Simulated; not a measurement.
# Atoms in SbBr₃

SbBr₃, orthorhombic, space group Pnma (No. 62); a = 8.441 Å, b = 9.199 Å and c = 6.783 Å. This is the relaxed structure, by PBEsol.

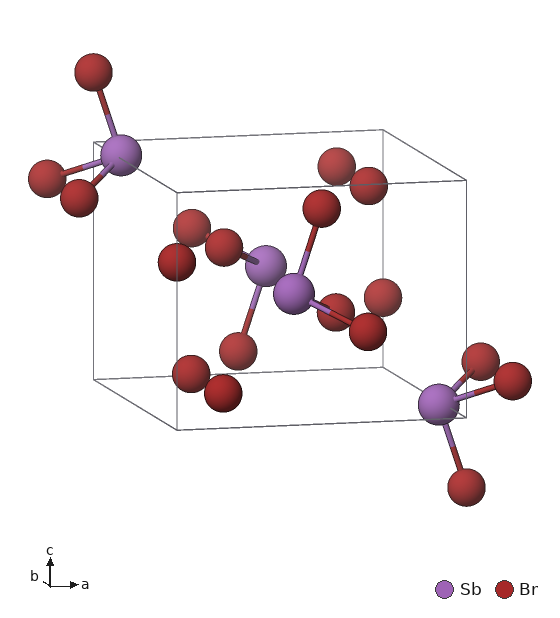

The frame is the conventional cell. Atoms beyond the cell are drawn where they complete the neighbours of those inside.

**How many Br atoms surround each Sb, and how far away?** Three Br, 2.53–2.60 Å away.

**And seen from Br: to which atoms is it bound?** To one Sb.

**Which formula do these two numbers give?** Each Sb has 3 bonds to Br and each Br has 1 to Sb, so there are 3/1 = 3 Br for each Sb: SbBr₃.

The structure is taken as given: this run doesn't tell whether it is the form that the compound takes at room conditions.

The run (cell relaxation, PBEsol, SbBr3, 16 atoms, k-mesh 3×3×4, cutoff 420 eV) took 6.9 min on 1 thread of Arm Neoverse V1, shared host.
